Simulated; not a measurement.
# EuAgSn: single-point calculation (part 1 of 2)

- system: EuAgSn (6 atoms in the cell)
- method: DFT PBE, scalar-relativistic, plane waves, PAW, spin-polarised

The structure derives from a Materials Project entry. Figures and captions count atoms from 1; the log counts them from 0 in places.

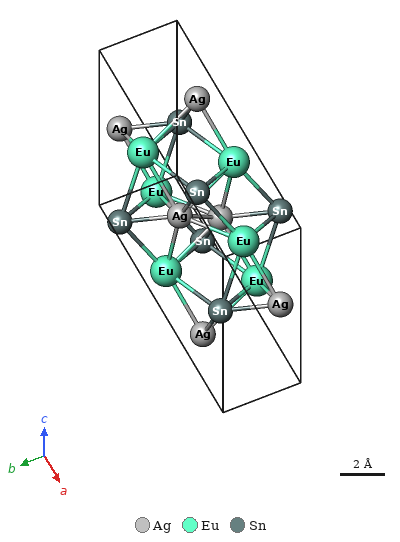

*The structure as given in the input (ball-and-stick view of the cell 2 times as large as that of the calculation, set on its symmetry axes, seen at an oblique angle). An atom can appear more than once, as a periodic image.*

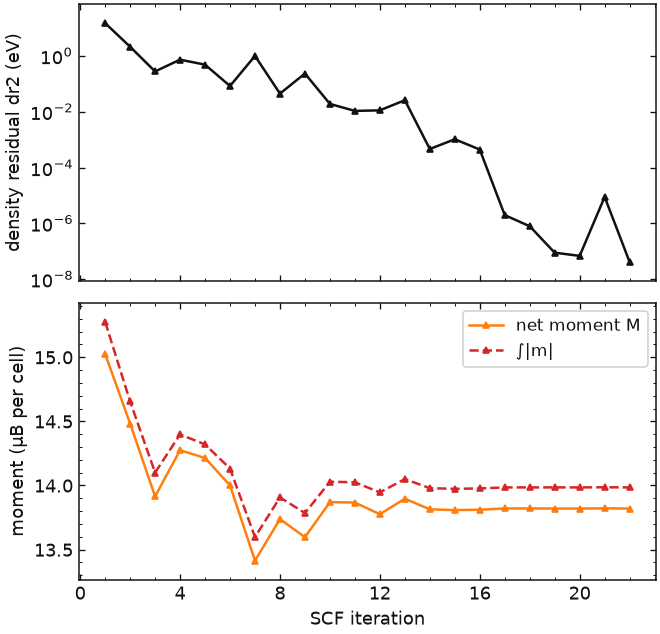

*Convergence of the self-consistent field: density residual dr2 and magnetic moment against the SCF iteration.*

The residual falls unevenly and jumps up by a factor of two or more 6 times on the way down. The net moment goes from 15.0 to 13.8 μB per cell.

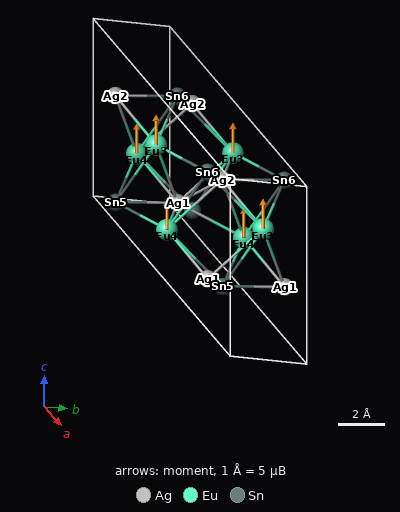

*Magnetic moments of the sites as orange arrows (ball-and-stick view of the cell 2 times as large as that of the calculation, set on its symmetry axes, seen at an oblique angle; atoms are numbered from 1 in the order of the input); small moments hardly show. The run is collinear, so the axis drawn is arbitrary.*

Site moments: Eu3, Eu4 (6.77 μB). They are counted near the atoms and needn't add up to the moment of the cell.

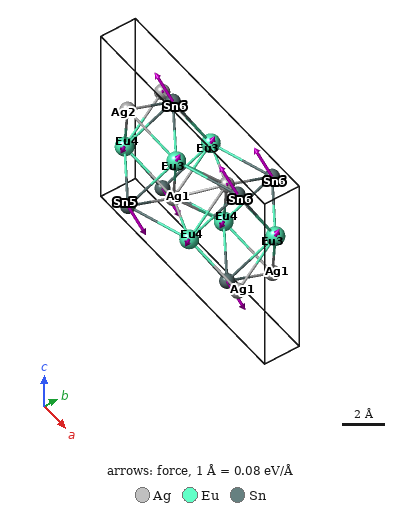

*Forces on the atoms as pink arrows (ball-and-stick view of the cell 2 times as large as that of the calculation, set on its symmetry axes, seen slightly off an axis; atoms are numbered from 1 in the order of the input).*

The largest act on Sn5, Sn6 (0.13 eV/Å). The geometry is not a stationary point of this energy.

The input that produced these results follows, with the program's output.

**Input file**
```yaml
crystal:
  lattice:
    - [5.67569142, -2.42375913, 0.0]
    - [5.67569142, 2.42375913, 0.0]
    - [-5.28602262, 0.0, 5.77963527]
  atoms:
    - { symbol: Ag, position: [0.83668533, 0.83668533, 0.28747398] }
    - { symbol: Ag, position: [0.16331467, 0.16331467, 0.71252602] }
    - { symbol: Eu, position: [0.46065476, 0.46065476, 0.70310315], spin: 7.0 }
    - { symbol: Eu, position: [0.53934524, 0.53934524, 0.29689685], spin: 7.0 }
    - { symbol: Sn, position: [0.16532546, 0.16532546, 0.11298592] }
    - { symbol: Sn, position: [0.83467454, 0.83467454, 0.88701408] }
basis:
  ecutwfc: 420
kpoints:
  mp_grid: { grid: [4, 4, 4] }
hamiltonian:
  xc: pbe
scf:
  occupations: { method: gaussian, width: 0.1 }
  lower_state_search: "off"
output:
  forces: true
  stress: true
  eigenvalues: true
  populations: true
  hubbard: { sites: [{ species: Eu, l: f }] }
magnetization:
  spin_polarized: true
```

Run as:
```bash
dft run input.yaml --threads 8 --pin off --max-ram 14336MiB --backend cpu --events-out ev --progress --plain --runs-dir out
```

**What the program printed**
```
Eu: projections on atomic orbitals take those of the free atom [Kr 4d10] 4f7 5s2 5p6 5d0 6s2, of charge +0.00 (hamiltonian.pseudopotentials.projection_atoms); the dataset's partial waves leave at most 1.0e-3 of an orbital's norm unspanned inside its sphere
Engine: dft, aarch64-unknown-linux-gnu
Pseudopotentials: kind: paw
Pseudopotential: Ag, paw, valence charge 19, recommended cutoff 420 eV (normal), Ag.paw
Pseudopotential: Eu, paw, valence charge 17, recommended cutoff 420 eV (normal), Eu.paw
Pseudopotential: Sn, paw, valence charge 14, recommended cutoff 420 eV (normal), Sn.paw
Functional definition: PBE
  parameter kappa = 0.804
  parameter beta = 0.06672455060314922
  exchange = pbe_x(kappa = kappa, mu = beta*pi^2/3)
  correlation = pbe_c(beta = beta)
Crystal: 6 atoms, lattice volume = 159.015 Å³
Basis set: ecut = 420 eV, 3127 PW (Γ), exchange–correlation on 90×90×108 points (8 copies of the dense FFT grid, shifted against one another)
Bands: 69, of which v1, the nominal top of the filled ones, is band 50 counted from 1 (49 counted from 0)
Symmetry: 4 space group operations
Space group: C2/m (ITA 12), of the structure as read, at distance tolerance 5.4e-5 Å
Magnetic group: BNS 12.58 (UNI 65), of the structure as read, at distance tolerance 5.4e-5 Å
k-points: 24 of 64
Non-local potential: Ag, projectors of the file, l = 0: 3, l = 1: 2, l = 2: 2, l = 3: 1
Non-local potential: Eu, projectors of the file, l = 0: 3, l = 1: 2, l = 2: 2, l = 3: 3
Non-local potential: Sn, projectors of the file, l = 0: 2, l = 1: 2, l = 2: 2, l = 3: 2
PAW form: soft (Blöchl's): semilocal exchange-correlation on the pseudo side does not see the compensation charge
PAW one-centre angular grid: Ag, 590 points (default); XC on 64 Gauss nodes
PAW one-centre angular grid: Eu, 590 points (default); XC on 64 Gauss nodes
PAW one-centre angular grid: Sn, 590 points (default); XC on 64 Gauss nodes
Initial density: superposition of atomic densities (chi_scale 0.1, normalization cell)
Starting moments: Σ|m| = 14 μB on 2 of 6 sites
Initial wavefunctions: pseudopotential atomic-orbital guess
Functional: x = pbe(κ = 0.804, μ = 0.2195149727645171), c = pbe(β = 0.06672455060314922)
```

Cost: the PBE single point behind this (6 atoms in its input) took 12 s of wall time on 8 threads of Arm Neoverse V1, with a peak memory of 1.1 GiB. The host was shared, so the time is rough. The program was a development build.
